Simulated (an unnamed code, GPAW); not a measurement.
# ZrCl (model structure): what the settings do to the optical spectrum, part 2 of 2

How far do the settings move the optical read-outs of ZrCl (model structure)? The structure is a model built here, which may or may not match a known phase. The cell is first relaxed with the unnamed code.

GPAW 26.7.0; DFT, PBE, plane-wave PAW (GPAW data sets), scalar-relativistic, RPA, optical limit.

So far. Step 3 (Ground state): There are states at the Fermi level within the smearing, so the occupations stay smeared and the carriers get a Drude term. Step 6 (Fewer bands): The most distinct maxima of the absorbance of the free sheet (base run) lie at 1.84, 4.47, 5.61, 7.55 and 7.97 eV, the highest at 7.97 eV.

## 8. A changed input

In this try the input is made faulty on purpose, to show what that does.

Contents of df.py:

```python
from gpaw.response.df import DielectricFunction

df = DielectricFunction('full.gpw', frequencies={'type': 'nonlinear', 'domega0': 0.03, 'omega2': 8},
                        ecut=50,
                        eta=2.0,
                        nbands=60,
                        truncation='2D',
                        rate=0.05,
                        txt='df.txt')
for direction in ['x']:
    df.get_polarizability(xc='RPA', direction=direction, filename=f'df_{direction}.csv')
```

Run with:

```bash
$ OMP_NUM_THREADS=1 python df.py
```

Numbers of over 12 decimals in the logs are rounded to 6 here.

The log of the run:

```text
Using integrator: PointIntegrator
NonLinearFrequencyDescriptor(from 0.000 to 70.275 eV, 506 points)
Nonperiodic BCs:  [False False  True]
Using integrator: PointIntegrator
NonLinearFrequencyDescriptor(from 0.000 to 70.275 eV, 506 points)
Nonperiodic BCs:  [False False  True]
Using integrator: PointIntegrator

Calculating chi0 body with:
    Ground state adapter containing:
    Number of spins: 1
    Number of kpoints: 900
    Number of irreducible kpoints: 91
    Number of completely occupied states: 18
    Number of partially occupied states: 20

    Linear response parametrization:
    q_c: [0.0, 0.0, 0.0]
    Number of frequency points: 506
    Planewave cutoff: 50.0
    Number of bands: 60
    Number of planewaves: 151
    Broadening (eta): 2.0

Integrating chi0 body.

Symmetries of q_c:
    Direct symmetries (Uq -> q): 6
    Indirect symmetries (TUq -> q): 6
In total 12 allowed symmetries.

91 groups of equivalent kpoints. 89.888889% reduction.

Integral kind: spectral function

Calculating chi0 optical extensions with:
    Ground state adapter containing:
    Number of spins: 1
    Number of kpoints: 900
    Number of irreducible kpoints: 91
    Number of completely occupied states: 18
    Number of partially occupied states: 20

    Linear response parametrization:
    Number of frequency points: 506
    Planewave cutoff: 50.0
    Number of bands: 60
    Number of planewaves: 151
    Broadening (eta): 2.0
Integrating chi0 head and wings.

Symmetries of q_c:
    Direct symmetries (Uq -> q): 6
    Indirect symmetries (TUq -> q): 6
In total 12 allowed symmetries.

91 groups of equivalent kpoints. 89.888889% reduction.

Integral kind: spectral function wings

Calculating drude chi0 with:
    Number of frequency points:506
    Plasma frequency decay rate: 0.05 eV

    Ground state adapter containing:
    Number of spins: 1
    Number of kpoints: 900
    Number of irreducible kpoints: 91
    Number of completely occupied states: 18
    Number of partially occupied states: 20

Symmetries of q_c:
    Direct symmetries (Uq -> q): 6
    Indirect symmetries (TUq -> q): 6
In total 12 allowed symmetries.

91 groups of equivalent kpoints. 89.888889% reduction.

Integral kind: intraband
Plasma frequency:
[[1.7 +0.j 0.  +0.j 0.  +0.j]
 [0.  +0.j 1.7 +0.j 0.  +0.j]
 [0.  +0.j 0.  +0.j 0.02-0.j]]
```

The run finished. A setting was moved off its sound value on purpose, so it serves as a test and not as the result.

The fault put into the input: a broadening of electronvolts.

The cure is to go back to the base run's input.

The absorbance of the free sheet has structure finer than the step of the table below, so its rows give means over 1 eV, whole bins alone (the curve runs from 0.305 to 15.0 eV). Peaks (eV: height): sound run 1.8: 14.3, 4.5: 14.5, 5.6: 13.7, 7.6: 14.2, 8.0: 15.4, 8.8: 12.9, 11.9: 13.0; this run 9.0: 9.43.

The runs together. The absorbance of the free sheet by photon energy; means over each step:

```tsv
photon energy (eV)	sound run (%)	this run (%)
1	7.43	1.85
2	9.89	3.84
3	5.22	5.51
4	9.91	6.79
5	11.8	7.79
6	7.61	8.31
7	8.75	8.75
8	12.6	9.23
9	11.5	9.41
10	9.83	9.27
11	8.15	9.04
12	10.0	8.83
13	8.34	8.61
14	8.28	8.40
```

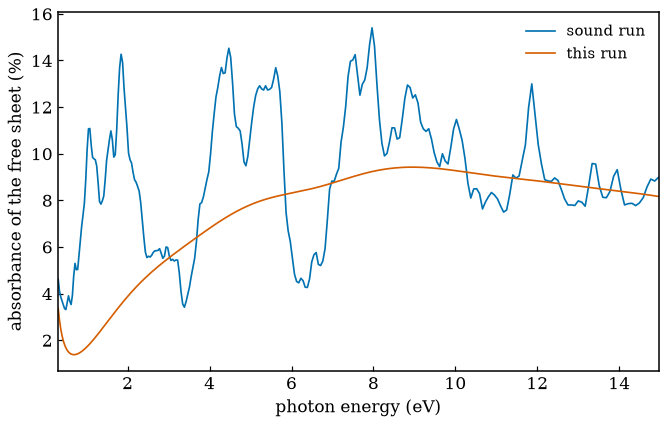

Absorbance of the free sheet against photon energy.

## 9. Tetrahedron sum

Tetrahedron integration interpolates energies linearly between mesh points.

Changes to df.py since step 8:

```diff
@@ -4,5 +4,6 @@
                         ecut=50,
-                        eta=2.0,
+                        eta=0.05,
                         nbands=60,
                         truncation='2D',
+                        integrationmode='tetrahedron integration',
                         rate=0.05,
```

Run with:

```bash
$ OMP_NUM_THREADS=1 python df.py
```

The log of the run:

```text
Using integrator: TetrahedronIntegrator
NonLinearFrequencyDescriptor(from 0.000 to 70.275 eV, 506 points)
Nonperiodic BCs:  [False False  True]
Using integrator: TetrahedronIntegrator
NonLinearFrequencyDescriptor(from 0.000 to 70.275 eV, 506 points)
Nonperiodic BCs:  [False False  True]
Using integrator: TetrahedronIntegrator

Calculating chi0 body with:
    Ground state adapter containing:
    Number of spins: 1
    Number of kpoints: 900
    Number of irreducible kpoints: 91
    Number of completely occupied states: 18
    Number of partially occupied states: 20

[...]
In total 12 allowed symmetries.

91 groups of equivalent kpoints. 89.888889% reduction.

Calculating drude chi0 with:
    Number of frequency points:506
    Plasma frequency decay rate: 0.05 eV

    Ground state adapter containing:
    Number of spins: 1
    Number of kpoints: 900
    Number of irreducible kpoints: 91
    Number of completely occupied states: 18
    Number of partially occupied states: 20

Symmetries of q_c:
    Direct symmetries (Uq -> q): 6
    Indirect symmetries (TUq -> q): 6
In total 12 allowed symmetries.

91 groups of equivalent kpoints. 89.888889% reduction.

Plasma frequency:
[[1.81+0.j 0.  -0.j 0.  +0.j]
 [0.  -0.j 1.81+0.j 0.  -0.j]
 [0.  +0.j 0.  +0.j 0.03+0.j]]
```

The tetrahedron sum gives smoother curves; where it departs from the point sum, at least one of the two isn't converged on this mesh.

The absorbance of the free sheet has structure finer than the step of the table below, so its rows give means over 1 eV, whole bins alone (the curve runs from 0.305 to 15.0 eV). Peaks (eV: height): base run 1.8: 14.3, 4.5: 14.5, 5.6: 13.7, 7.6: 14.2, 8.0: 15.4, 8.8: 12.9, 11.9: 13.0; tetrahedron sum 1.8: 14.5, 4.5: 14.3, 5.6: 13.2, 7.5: 14.3, 8.0: 15.3, 8.9: 13.4, 11.9: 12.5.

The runs together. Absorbance of the free sheet against photon energy; means over each step:

```tsv
photon energy (eV)	base run (%)	tetrahedron sum (%)
1	7.43	7.45
2	9.89	10.0
3	5.22	5.22
4	9.91	9.93
5	11.8	11.7
6	7.61	7.65
7	8.75	8.59
8	12.6	12.5
9	11.5	11.7
10	9.83	10.0
11	8.15	8.36
12	10.0	9.92
13	8.34	8.25
14	8.28	8.10
```

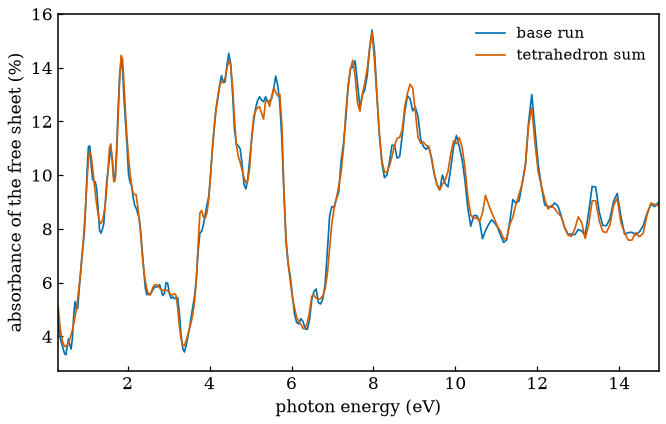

Absorbance of the free sheet, plotted against photon energy.

## 10. Results

What this shows: The carriers' damping of 0.05 eV is typed, not computed; it shapes the response at the lowest energies. The run has no spin polarisation; magnetic order or correlation, untested here, could change the spectrum. GPAW gives the polarisability directly, with the Coulomb interaction cut off across the sheet. In this version of GPAW the matrix elements of the optical limit are incomplete, which can lower ε − 1 by up to a tenth where first-row anions or d states rule, and shift it by more in d metals. GPAW's carrier term has the form −ωp²/(ω + i·rate)², which damps like twice the rate and fails at low energy, so the curves leave the lowest energies out. In the base run the sum runs over mesh points 0.07 Å⁻¹ apart with no interpolation, so peaks are partly noise of the mesh, and the Drude plasma energy, a sum over the Fermi surface, isn't converged.

[Machine, clock and banner lines and Python warnings are left out of the logs.]

[Logs are printed without paths, hosts, clocks, repeated set-up lines and the standing remarks that a program may print on its own settings, such as how far it seeks lower states.]

[Hosts, paths, dates, database ids (printed as entryN), source tags and the programs' standing remarks are cut or masked in the printed files.]
